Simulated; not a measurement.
**Molecular dynamics of CH$_{3}$BFN (part 1 of 2)**

- system: CH$_{3}$BFN
- method: RKS BLYP-d4/6-31G*

The geometry comes from this level: PBE0-D4/def2-TZVP. Figures and captions count atoms from 1; the log counts them from 0 in places.

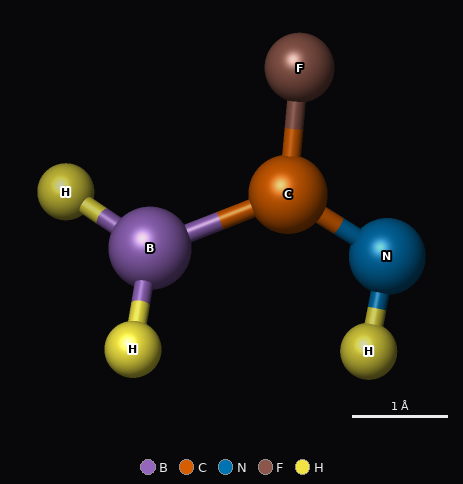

*The input geometry (ball-and-stick view, seen on its broad side).*

Bond lengths as drawn: B–C 1.56 Å, B–H 1.19 Å, C–F 1.34 Å, C–N 1.26 Å and H–N 1.02 Å.

## Key numbers

- outcome: finished
- mean temperature over the second half: 223 K
- trajectory: 50 steps, 25 fs
- ensemble: nvt_nose_hoover
- temperature in the input: 500 K
- time step: 0.5 fs
- potential energy (last step): −5966.0311 eV
- mean-field energy (last step): −5965.8222 eV
- dispersion energy (last step): −0.2090 eV
- SCF solution under orbital rotations (last step): stable
- largest force (length of the vector) (last step): 2.236 eV/Å
- dipole moment (last step): 2.62 D
- hardware: 2 threads of Arm Neoverse V1, 23 GiB of memory available, shared host
- wall time: 41 s (CPU time 77 s)
- peak memory: 0.32 GiB

## Notes

So short a trajectory is not equilibrated. The temperature stays far from the 500 K of the thermostat over the second half: the run isn't equilibrated.

## Input
```yaml
crystal:
  periodic: [false, false, false]
  atoms:
    - {symbol: B, position_ang: [-0.350509, 0.865253, -0.251705]}
    - {symbol: C, position_ang: [0.571412, -0.355680, 0.056298]}
    - {symbol: N, position_ang: [0.197723, -1.487555, 0.451992]}
    - {symbol: F, position_ang: [1.864262, -0.223689, -0.274286]}
    - {symbol: H, position_ang: [-0.170632, 1.508697, -1.237620]}
    - {symbol: H, position_ang: [-1.271996, 1.080788, 0.473142]}
    - {symbol: H, position_ang: [-0.779062, -1.455815, 0.736480]}
basis:
  gaussian: {orbitals: "6-31G*"}
hamiltonian: {xc: {name: BLYP}, dispersion: d4}
md: {timestep: 0.5 fs, n_steps: 50, ensemble: nvt_nose_hoover, temperature: 500, initial_velocities: maxwell_boltzmann, seed: 248}
```

Launched with:
```bash
dft run in.yaml --threads 2 --pin off --events-out ev --progress --plain --max-ram 4352MiB
```

## Log
```
Functional definition: BLYP
  name "BLYP"
  cite "Becke, Phys. Rev. A 38, 3098 (1988) doi:10.1103/PhysRevA.38.3098"
  cite "Lee, Yang & Parr, Phys. Rev. B 37, 785 (1988) doi:10.1103/PhysRevB.37.785"
  parameter beta = 0.0042
  parameter a = 0.04918
  parameter b = 0.132
  parameter c = 0.2533
  parameter d = 0.349
  exchange = b88_x(beta = beta)
  correlation = lyp_c(a = a, b = b, c = c, d = d)
744 factors; their error is unknown
mean field evaluation 1: about -5959.6903 eV, gradient 5.5e1 eV
mean field evaluation 2: about -5898.6019 eV, gradient 1.3e2 eV
mean field evaluation 4: about -5965.8143 eV, gradient 1.1e1 eV
mean field evaluation 8: about -5966.0452 eV, gradient 6.6e-2 eV
mean field evaluation 16: about -5965.9850 eV, gradient 4.0e-5 eV
mean field -5965.98500302 eV, -219.2459049709 hartree, gradient 4.0e-5 eV, S^2 0.000000; 0 other end points of the search recorded, 0 dependent functions left out
the calculation of the forces begins
reference -5965.98523601 eV, -219.2459135333 hartree; 15, 15 occupied and 51, 51 virtual orbitals, 744 factors
md step     0: t =     0.00 fs  T =   500.0 K  F+E_penalty+E_count = -5966.19951029 eV  E_kin = 0.323150 eV  conserved = -5965.87636029 eV  (27 SCF iters)
these checks for a lower state are left out or cut short: starts, cluster_reference, orbital_swaps, neighbouring_geometries, increment
744 factors; their error is unknown
mean field -5965.97704627 eV, -219.2456125658 hartree, gradient 1.2e-5 eV, S^2 0.000000; 0 other end points of the search recorded, 0 dependent functions left out
the calculation of the forces begins
reference -5965.97727960 eV, -219.2456211406 hartree; 15, 15 occupied and 51, 51 virtual orbitals, 744 factors
md step     1: t =     0.50 fs  T =   487.4 K  F+E_penalty+E_count = -5966.19134110 eV  E_kin = 0.315025 eV  conserved = -5965.87631630 eV  (32 SCF iters, 3 dispersion substeps)
[... from here on the SCF iterations and repeated set-up lines of each step are left out, up to the last step ...]
md step     2: t =     1.00 fs  T =   469.8 K  F+E_penalty+E_count = -5966.17989550 eV  E_kin = 0.303618 eV  conserved = -5965.87627845 eV  (32 SCF iters, 3 dispersion substeps)
md step     3: t =     1.50 fs  T =   448.0 K  F+E_penalty+E_count = -5966.16577637 eV  E_kin = 0.289535 eV  conserved = -5965.87624343 eV  (32 SCF iters, 3 dispersion substeps)
md step     4: t =     2.00 fs  T =   423.0 K  F+E_penalty+E_count = -5966.14955835 eV  E_kin = 0.273362 eV  conserved = -5965.87620103 eV  (32 SCF iters, 3 dispersion substeps)
md step     5: t =     2.50 fs  T =   395.8 K  F+E_penalty+E_count = -5966.13192993 eV  E_kin = 0.255796 eV  conserved = -5965.87614325 eV  (32 SCF iters, 3 dispersion substeps)
md step     6: t =     3.00 fs  T =   367.9 K  F+E_penalty+E_count = -5966.11381857 eV  E_kin = 0.237766 eV  conserved = -5965.87606820 eV  (32 SCF iters, 3 dispersion substeps)
md step     7: t =     3.50 fs  T =   341.1 K  F+E_penalty+E_count = -5966.09641583 eV  E_kin = 0.220458 eV  conserved = -5965.87598307 eV  (32 SCF iters, 3 dispersion substeps)
md step     8: t =     4.00 fs  T =   317.5 K  F+E_penalty+E_count = -5966.08106686 eV  E_kin = 0.205203 eV  conserved = -5965.87590141 eV  (32 SCF iters, 3 dispersion substeps)
md step     9: t =     4.50 fs  T =   299.0 K  F+E_penalty+E_count = -5966.06905916 eV  E_kin = 0.193273 eV  conserved = -5965.87583866 eV  (32 SCF iters, 3 dispersion substeps)
md step    10: t =     5.00 fs  T =   287.2 K  F+E_penalty+E_count = -5966.06138036 eV  E_kin = 0.185643 eV  conserved = -5965.87580744 eV  (32 SCF iters, 3 dispersion substeps)
md step    11: t =     5.50 fs  T =   282.8 K  F+E_penalty+E_count = -5966.05851944 eV  E_kin = 0.182797 eV  conserved = -5965.87581413 eV  (32 SCF iters, 3 dispersion substeps)
md step    12: t =     6.00 fs  T =   285.7 K  F+E_penalty+E_count = -5966.06036564 eV  E_kin = 0.184626 eV  conserved = -5965.87585725 eV  (32 SCF iters, 3 dispersion substeps)
md step    13: t =     6.50 fs  T =   294.7 K  F+E_penalty+E_count = -5966.06623149 eV  E_kin = 0.190451 eV  conserved = -5965.87592780 eV  (32 SCF iters, 3 dispersion substeps)
md step    14: t =     7.00 fs  T =   308.2 K  F+E_penalty+E_count = -5966.07499560 eV  E_kin = 0.199167 eV  conserved = -5965.87601113 eV  (33 SCF iters, 3 dispersion substeps)
md step    15: t =     7.50 fs  T =   324.1 K  F+E_penalty+E_count = -5966.08533340 eV  E_kin = 0.209466 eV  conserved = -5965.87609042 eV  (32 SCF iters, 3 dispersion substeps)
md step    16: t =     8.00 fs  T =   340.6 K  F+E_penalty+E_count = -5966.09597958 eV  E_kin = 0.220098 eV  conserved = -5965.87615147 eV  (52 SCF iters, 3 dispersion substeps)
md step    17: t =     8.50 fs  T =   356.0 K  F+E_penalty+E_count = -5966.10594828 eV  E_kin = 0.230084 eV  conserved = -5965.87618669 eV  (32 SCF iters, 3 dispersion substeps)
md step    18: t =     9.00 fs  T =   369.5 K  F+E_penalty+E_count = -5966.11464532 eV  E_kin = 0.238827 eV  conserved = -5965.87619902 eV  (31 SCF iters, 3 dispersion substeps)
md step    19: t =     9.50 fs  T =   380.7 K  F+E_penalty+E_count = -5966.12183042 eV  E_kin = 0.246075 eV  conserved = -5965.87619866 eV  (31 SCF iters, 3 dispersion substeps)
md step    20: t =    10.00 fs  T =   389.6 K  F+E_penalty+E_count = -5966.12745725 eV  E_kin = 0.251770 eV  conserved = -5965.87619906 eV  (32 SCF iters, 3 dispersion substeps)
md step    21: t =    10.50 fs  T =   395.9 K  F+E_penalty+E_count = -5966.13146633 eV  E_kin = 0.255840 eV  conserved = -5965.87620968 eV  (32 SCF iters, 3 dispersion substeps)
md step    22: t =    11.00 fs  T =   399.3 K  F+E_penalty+E_count = -5966.13363755 eV  E_kin = 0.258065 eV  conserved = -5965.87623200 eV  (32 SCF iters, 3 dispersion substeps)
md step    23: t =    11.50 fs  T =   399.3 K  F+E_penalty+E_count = -5966.13357253 eV  E_kin = 0.258052 eV  conserved = -5965.87625884 eV  (32 SCF iters, 3 dispersion substeps)
md step    24: t =    12.00 fs  T =   395.1 K  F+E_penalty+E_count = -5966.13080831 eV  E_kin = 0.255350 eV  conserved = -5965.87627751 eV  (31 SCF iters, 3 dispersion substeps)
md step    25: t =    12.50 fs  T =   386.2 K  F+E_penalty+E_count = -5966.12500084 eV  E_kin = 0.249623 eV  conserved = -5965.87627846 eV  (32 SCF iters, 3 dispersion substeps)
md step    26: t =    13.00 fs  T =   372.6 K  F+E_penalty+E_count = -5966.11608033 eV  E_kin = 0.240807 eV  conserved = -5965.87625764 eV  (32 SCF iters, 3 dispersion substeps)
md step    27: t =    13.50 fs  T =   354.6 K  F+E_penalty+E_count = -5966.10432214 eV  E_kin = 0.229171 eV  conserved = -5965.87621700 eV  (32 SCF iters, 3 dispersion substeps)
md step    28: t =    14.00 fs  T =   333.1 K  F+E_penalty+E_count = -5966.09031811 eV  E_kin = 0.215302 eV  conserved = -5965.87616344 eV  (32 SCF iters, 3 dispersion substeps)
md step    29: t =    14.50 fs  T =   309.4 K  F+E_penalty+E_count = -5966.07487209 eV  E_kin = 0.199993 eV  conserved = -5965.87610573 eV  (32 SCF iters, 3 dispersion substeps)
md step    30: t =    15.00 fs  T =   284.9 K  F+E_penalty+E_count = -5966.05886248 eV  E_kin = 0.184114 eV  conserved = -5965.87605222 eV  (32 SCF iters, 3 dispersion substeps)
md step    31: t =    15.50 fs  T =   260.7 K  F+E_penalty+E_count = -5966.04310975 eV  E_kin = 0.168479 eV  conserved = -5965.87600905 eV  (32 SCF iters, 3 dispersion substeps)
md step    32: t =    16.00 fs  T =   237.9 K  F+E_penalty+E_count = -5966.02827657 eV  E_kin = 0.153748 eV  conserved = -5965.87597948 eV  (32 SCF iters, 3 dispersion substeps)
md step    33: t =    16.50 fs  T =   217.2 K  F+E_penalty+E_count = -5966.01481522 eV  E_kin = 0.140372 eV  conserved = -5965.87596343 eV  (32 SCF iters, 3 dispersion substeps)
md step    34: t =    17.00 fs  T =   199.0 K  F+E_penalty+E_count = -5966.00296878 eV  E_kin = 0.128599 eV  conserved = -5965.87595767 eV  (33 SCF iters, 3 dispersion substeps)
md step    35: t =    17.50 fs  T =   183.4 K  F+E_penalty+E_count = -5965.99282150 eV  E_kin = 0.118518 eV  conserved = -5965.87595684 eV  (33 SCF iters, 3 dispersion substeps)
md step    36: t =    18.00 fs  T =   170.4 K  F+E_penalty+E_count = -5965.98438211 eV  E_kin = 0.110145 eV  conserved = -5965.87595544 eV  (32 SCF iters, 3 dispersion substeps)
md step    37: t =    18.50 fs  T =   160.1 K  F+E_penalty+E_count = -5965.97766929 eV  E_kin = 0.103502 eV  conserved = -5965.87594999 eV  (32 SCF iters, 3 dispersion substeps)
md step    38: t =    19.00 fs  T =   152.7 K  F+E_penalty+E_count = -5965.97276358 eV  E_kin = 0.098669 eV  conserved = -5965.87594096 eV  (32 SCF iters, 3 dispersion substeps)
md step    39: t =    19.50 fs  T =   148.2 K  F+E_penalty+E_count = -5965.96979761 eV  E_kin = 0.095776 eV  conserved = -5965.87593310 eV  (32 SCF iters, 3 dispersion substeps)
md step    40: t =    20.00 fs  T =   146.9 K  F+E_penalty+E_count = -5965.96888383 eV  E_kin = 0.094930 eV  conserved = -5965.87593294 eV  (32 SCF iters, 3 dispersion substeps)
md step    41: t =    20.50 fs  T =   148.7 K  F+E_penalty+E_count = -5965.97001685 eV  E_kin = 0.096121 eV  conserved = -5965.87594472 eV  (32 SCF iters, 3 dispersion substeps)
md step    42: t =    21.00 fs  T =   153.4 K  F+E_penalty+E_count = -5965.97301019 eV  E_kin = 0.099168 eV  conserved = -5965.87596759 eV  (32 SCF iters, 3 dispersion substeps)
md step    43: t =    21.50 fs  T =   160.5 K  F+E_penalty+E_count = -5965.97751363 eV  E_kin = 0.103726 eV  conserved = -5965.87599476 eV  (32 SCF iters, 3 dispersion substeps)
md step    44: t =    22.00 fs  T =   169.3 K  F+E_penalty+E_count = -5965.98311495 eV  E_kin = 0.109395 eV  conserved = -5965.87601734 eV  (32 SCF iters, 3 dispersion substeps)
md step    45: t =    22.50 fs  T =   179.2 K  F+E_penalty+E_count = -5965.98947503 eV  E_kin = 0.115843 eV  conserved = -5965.87602885 eV  (32 SCF iters, 3 dispersion substeps)
md step    46: t =    23.00 fs  T =   190.2 K  F+E_penalty+E_count = -5965.99642563 eV  E_kin = 0.122903 eV  conserved = -5965.87602865 eV  (31 SCF iters, 3 dispersion substeps)
md step    47: t =    23.50 fs  T =   202.0 K  F+E_penalty+E_count = -5966.00397812 eV  E_kin = 0.130582 eV  conserved = -5965.87602232 eV  (32 SCF iters, 3 dispersion substeps)
md step    48: t =    24.00 fs  T =   215.0 K  F+E_penalty+E_count = -5966.01223674 eV  E_kin = 0.138975 eV  conserved = -5965.87601919 eV  (31 SCF iters, 3 dispersion substeps)
md step    49: t =    24.50 fs  T =   229.2 K  F+E_penalty+E_count = -5966.02125288 eV  E_kin = 0.148126 eV  conserved = -5965.87602876 eV  (50 SCF iters, 3 dispersion substeps)
these checks for a lower state are left out or cut short: starts, cluster_reference, orbital_swaps, neighbouring_geometries, increment
744 factors; their error is unknown
mean field evaluation 416: about -5965.8219 eV, gradient 1.3e-4 eV
mean field -5965.82191451 eV, -219.2399115791 hartree, gradient 1.3e-5 eV, S^2 0.000000; 0 other end points of the search recorded, 0 dependent functions left out
the calculation of the forces begins
reference -5965.82215077 eV, -219.2399202614 hartree; 15, 15 occupied and 51, 51 virtual orbitals, 744 factors
744 factors; their error is unknown
mean field -5965.82191451 eV, -219.2399115791 hartree, gradient 1.3e-5 eV, S^2 0.000000; 1 other end points of the search recorded, 0 dependent functions left out
the calculation of the forces begins
reference -5965.82215077 eV, -219.2399202614 hartree; 15, 15 occupied and 51, 51 virtual orbitals, 744 factors
md step    50: t =    25.00 fs  T =   244.3 K  F+E_penalty+E_count = -5966.03087706 eV  E_kin = 0.157881 eV  conserved = -5965.87605711 eV  (50 SCF iters, 3 dispersion substeps)
```

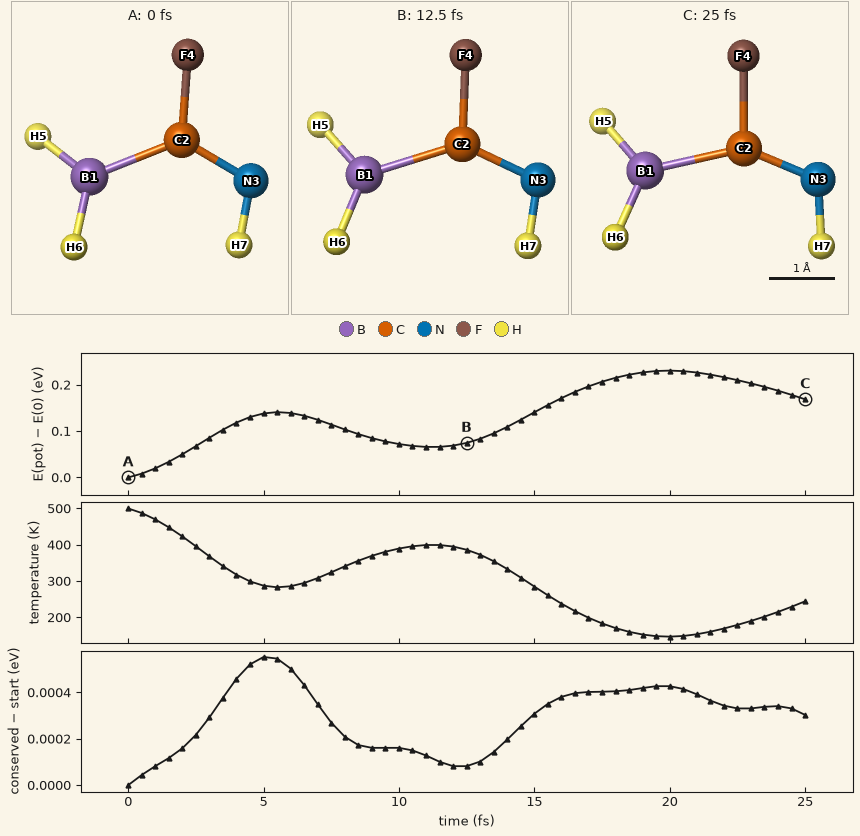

*Frames of the molecular dynamics (ball-and-stick, seen on its broad side) above the curves, on which the letters mark them.*

The trajectory kept here has 51 frames over 25 fs. The temperature starts at 500 K, ranges from 147 to 500 K and averages 223 K over the second half. The potential energy ends 0.169 eV above its first value. The conserved quantity stays within 0.00055 eV. After an unweighted best fit of the last frame on the first, the root-mean-square displacement is 0.21 Å, and H7 has moved furthest (0.37 Å).

```
Total energy: -5966.03111332 eV, -219.2475994933 hartree
Atom 0 at    -0.261902     0.953068    -0.279137 Å, force    -0.429187    -0.713753     0.157261 eV/Å
Atom 1 at     0.454335    -0.408481     0.095042 Å, force     1.573514     1.259161    -0.968299 eV/Å
Atom 2 at     0.245278    -1.581120     0.481608 Å, force    -0.744987    -1.047846     0.470240 eV/Å
Atom 3 at     1.832682    -0.167730    -0.297823 Å, force    -0.898345    -0.199862     0.505124 eV/Å
Atom 4 at     0.088489     1.487549    -1.269953 Å, force     0.164301     0.183774    -0.318339 eV/Å
Atom 5 at    -1.203193     1.372556     0.313813 Å, force    -0.059826     0.090703     0.328672 eV/Å
Atom 6 at    -0.727784    -1.793546     0.792749 Å, force     0.394530     0.427823    -0.174659 eV/Å
Dipole moment:    -0.509411     0.173057     0.089647 e Å
```

## Trajectory as extended XYZ (Å, eV, eV/Å), 28 of the 51 frames kept, from step=0 to step=50
```
7
Properties=species:S:1:pos:R:3:forces:R:3 step=0 time_fs=0.0 energy=-5966.19951 temperature=500.0
B    -0.3505    0.8653   -0.2517    0.0338   0.0328   0.0133
C     0.5714   -0.3557    0.0563   -0.3726   1.3725  -0.2551
N     0.1977   -1.4876    0.4520   -0.0800  -1.6596   0.3773
F     1.8643   -0.2237   -0.2743    1.1376   0.1478  -0.2812
H    -0.1706    1.5087   -1.2376   -0.0170   0.0889  -0.1405
H    -1.2720    1.0808    0.4731   -0.1425   0.0618   0.0748
H    -0.7791   -1.4558    0.7365   -0.5593  -0.0442   0.2114
7
Properties=species:S:1:pos:R:3:forces:R:3 step=2 time_fs=1.0 energy=-5966.17990 temperature=469.8
B    -0.3532    0.8745   -0.2556    0.2188  -0.1974   0.2267
C     0.5791   -0.3615    0.0585   -1.2439   1.6583  -0.1890
N     0.2002   -1.4925    0.4524    0.0523  -1.7231   0.3860
F     1.8573   -0.2219   -0.2742    1.6115   0.1322  -0.3858
H    -0.1367    1.5082   -1.2432   -0.1129   0.0879  -0.0981
H    -1.2773    1.1055    0.4773    0.0275   0.0089  -0.1115
H    -0.7738   -1.4745    0.7453   -0.5534   0.0332   0.1718
7
Properties=species:S:1:pos:R:3:forces:R:3 step=4 time_fs=2.0 energy=-5966.14956 temperature=423.0
B    -0.3556    0.8836   -0.2592    0.3843  -0.3493   0.3675
C     0.5858   -0.3660    0.0605   -2.0681   1.7563  -0.0691
N     0.2027   -1.4987    0.4531    0.0061  -1.6549   0.4136
F     1.8511   -0.2200   -0.2742    2.0436   0.1222  -0.4854
H    -0.1039    1.5085   -1.2498   -0.2144   0.0603  -0.0144
H    -1.2824    1.1303    0.4805    0.1788  -0.0449  -0.2792
H    -0.7736   -1.4929    0.7557   -0.3303   0.1102   0.0670
```
